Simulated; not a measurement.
# The band structure of LuCuS₂ by LDA and PBEsol

LuCuS₂ (space group P3m1, No. 156), with a = 3.799 Å and c = 5.989 Å. The same cell and path were run with LDA and PBEsol. Each set has its zero at its own valence-band top.

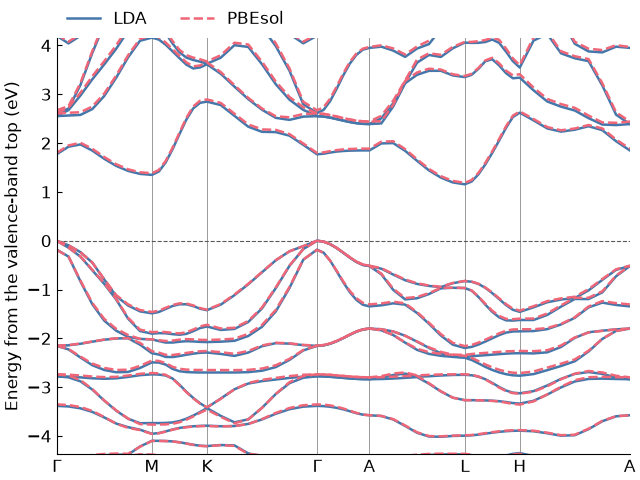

| functional | gap on the path (eV) | smallest vertical gap (eV) | valence top | conduction bottom |
| --- | --- | --- | --- | --- |
| LDA | 1.16 | 1.77 | Γ | L |
| PBEsol | 1.19 | 1.80 | Γ | L |

PBEsol gives the widest gap on this path, 1.19 eV, and LDA the narrowest, 1.16 eV: 0.03 eV apart. Both band edges stay at the same points. The structure is taken as given: this run doesn't tell whether it is the form that the compound takes at room conditions.

Values given without a source come from calculations.

Run times and hardware (LuCuS2, 4 atoms, k-mesh 9×9×6, cutoff 420 eV), all on 2 threads of AMD EPYC 9R45 (Zen 5), shared host:

| run | level | dense mesh | wall time |
| --- | --- | --- | --- |
| cell relaxation | PBEsol | – | 6.3 s |
| SCF, dense-mesh levels and bands, from a saved state | PBEsol | 18×18×10 | 12 s |
| SCF | LDA | – | 3.1 s |
| SCF, dense-mesh levels and bands, from a saved state | LDA | 18×18×10 | 12 s |
